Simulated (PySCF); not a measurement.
# CaCl (calcium monochloride) at UB3LYP/STO-6G

Aim: the energy change on altering one bond length of CaCl (calcium monochloride) at UB3LYP/STO-6G, from 2 runs. 

The calculation is run with PySCF 2.14.0.

14 further runs of the same task are left out: 14 set aside as unsound or not needed.

### Step 1. Starting point

The species is CaCl (2 atoms), meant as a doublet with charge 0. SMILES: `[Cl][Ca]`. Geometry: a GFN2-xTB relaxation, a rough one for these elements and not checked as a minimum.

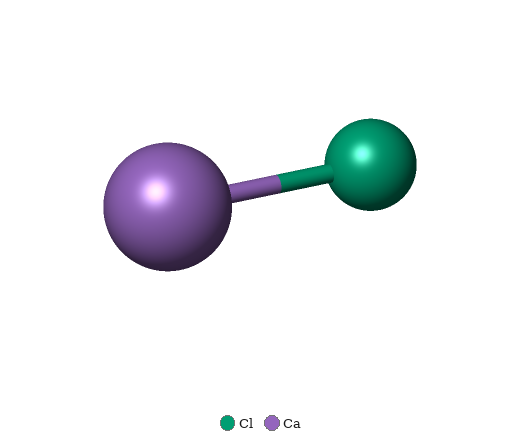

The structure, seen from a chosen angle (chlorine teal, calcium purple).

### Step 2. The energy at UB3LYP/STO-6G

Input file calc.py:

```python
from pyscf import gto, dft

mol = gto.Mole()
mol.atom = 'Cl 0.000000 0.000000 0.000000; Ca 0.000000 0.000000 2.364380'
mol.basis = 'sto-6g'
mol.spin = 1
mol.max_memory = 1860
mol.verbose = 4
mol.build()

calc0 = dft.UKS(mol)
calc0.xc = 'b3lyp'
calc0.grids.level = 5
calc0.conv_tol = 1e-10
calc0.kernel()
if not calc0.converged:
    calc0 = calc0.newton().run(calc0.mo_coeff, calc0.mo_occ)

e_final = calc0.e_tot
print('E(%s) = %.9f' % ('B3LYP', e_final))
```

Launch:

```
$ OMP_NUM_THREADS=1 python calc.py
```

Log:

```text
PySCF version 2.14.0

[INPUT] num. atoms = 2
[INPUT] num. electrons = 37
[INPUT] charge = 0
[INPUT] spin (= nelec alpha-beta = 2S) = 1
[INPUT] symmetry False subgroup None
[INPUT] Mole.unit = angstrom
[INPUT] Symbol           X                Y                Z      unit          X                Y                Z       unit  Magmom
[INPUT]  1 Cl     0.000000000000   0.000000000000   0.000000000000 AA    0.000000000000   0.000000000000   0.000000000000 Bohr   0.0
[INPUT]  2 Ca     0.000000000000   0.000000000000   2.364380000000 AA    0.000000000000   0.000000000000   4.468030654399 Bohr   0.0

nuclear repulsion = 76.09616546951
number of shells = 12
number of NR pGTOs = 132
number of NR cGTOs = 22
basis = sto-6g
ecp = {}

******** <class 'pyscf.dft.uks.UKS'> ********
method = UKS
initial guess = minao
damping factor = 0
level_shift factor = 0
DIIS = <class 'pyscf.scf.diis.CDIIS'>
diis_start_cycle = 1
diis_space = 8
diis_damp = 0
SCF conv_tol = 1e-10
SCF conv_tol_grad = None
SCF max_cycles = 50
direct_scf = True
direct_scf_tol = 1e-13
number electrons alpha = 19  beta = 18
XC library pyscf.dft.libxc version 7.0.0
    S. Lehtola, C. Steigemann, M. J.T. Oliveira, and M. A.L. Marques.,  SoftwareX 7, 1–5 (2018)
XC functionals = b3lyp
    P. J. Stephens, F. J. Devlin, C. F. Chabalowski, and M. J. Frisch.,  J. Phys. Chem. 98, 11623 (1994)
radial grids:
    Treutler-Ahlrichs [JCP 102, 346 (1995); DOI:10.1063/1.469408] (M4) radial grids

becke partition: Becke, JCP 88, 2547 (1988); DOI:10.1063/1.454033
pruning grids: <function nwchem_prune>
grids dens level: 5
symmetrized grids: False
atomic radii adjust function: <function treutler_atomic_radii_adjust>
small_rho_cutoff = 0
Set gradient conv threshold to 1e-05
tot grids = 87784
init E= -1133.47104345282
[... the frontier-level lines of each cycle are left out ...]


cycle= 1 E= -1133.93366698291  delta_E= -0.463  |g|= 0.14  |ddm|= 1.54
cycle= 2 E= -1133.82465649237  delta_E= 0.109  |g|= 0.376  |ddm|= 1.63
cycle= 3 E= -1133.98566915224  delta_E= -0.161  |g|= 0.0232  |ddm|= 0.871
cycle= 4 E= -1133.9866623929  delta_E= -0.000993  |g|= 0.00201  |ddm|= 0.095
cycle= 5 E= -1133.98666814023  delta_E= -5.75e-06  |g|= 0.000539  |ddm|= 0.00681
cycle= 6 E= -1133.98666865322  delta_E= -5.13e-07  |g|= 6.41e-05  |ddm|= 0.002
cycle= 7 E= -1133.98666866163  delta_E= -8.41e-09  |g|= 5.44e-06  |ddm|= 0.000305
cycle= 8 E= -1133.98666866176  delta_E= -1.28e-10  |g|= 3.83e-07  |ddm|= 5.32e-05
cycle= 9 E= -1133.98666866176  delta_E= -6.82e-13  |g|= 4.17e-08  |ddm|= 3.23e-06
Extra cycle  E= -1133.98666866176  delta_E= 2.27e-13  |g|= 1.24e-08  |ddm|= 2.84e-07
converged SCF energy = -1133.98666866176  <S^2> = 0.75100618  2S+1 = 2.0010059
E(B3LYP) = -1133.986668662
```

Run time: 2.9 s. Hardware: 1 thread of Arm Neoverse V2, shared host; peak memory 0.19 GiB.

### Step 3. The distorted shape, same level

Input file job.py:

```python
from pyscf import gto, dft

molecule = gto.Mole()
molecule.atom = [
    ('Cl', (0.000000, 0.000000, -1.182220)),
    ('Ca', (0.000000, 0.000000, 2.364380)),
]
molecule.max_memory = 1860
molecule.verbose = 3
molecule.spin = 1
molecule.basis = 'sto-6g'
molecule.build()

calc0 = dft.UKS(molecule)
calc0.xc = 'b3lyp'
calc0.grids.level = 5
calc0.conv_tol = 1e-10
calc0.kernel()
if not calc0.converged:
    calc0 = calc0.newton().run(calc0.mo_coeff, calc0.mo_occ)

e_final = calc0.e_tot
print(f'total energy: {e_final:.8f} hartree')
```

Launch:

```
$ OMP_NUM_THREADS=1 python job.py
```

Log:

```text
WARN: HOMO -0.00140340013219689 >= LUMO -0.00140340013219337

WARN: HOMO -0.0431530330324701 >= LUMO -0.0427144956140769

converged SCF energy = -1133.93983007487  <S^2> = 0.7637614  2S+1 = 2.0137144
total energy: -1133.93983007 hartree
```

It took 4.8 s on 1 thread of Arm Neoverse V2, shared host; peak memory 0.19 GiB.

### Step 4. Summary of results

At UB3LYP/STO-6G:

| quantity | value |
| --- | --- |
| first shape: total energy | -1133.98667 Eh |
| first shape: dipole moment | 4.07 D |
| first shape: HOMO energy (highest over α and β) | -3.00 eV |
| first shape: LUMO energy (lowest over α and β) | -0.88 eV |
| first shape: ⟨S²⟩ | 0.751 |
| distorted shape: total energy | -1133.93983 Eh |
| distorted shape: dipole moment | 6.64 D |
| distorted shape: HOMO energy (highest over α and β) | -3.73 eV |
| distorted shape: LUMO energy (lowest over α and β) | -1.88 eV |
| distorted shape: ⟨S²⟩ | 0.764 |
| energy change with the Cl1–Ca2 bond stretched from 2.364 to 3.547 Å | 1.275 eV |

With the Cl1–Ca2 bond stretched from 2.364 to 3.547 Å the energy rises by 1.27 eV (29 kcal/mol). The first shape isn't relaxed at this level, so the change isn't measured from a minimum. The minimal basis adds a large error of its own.
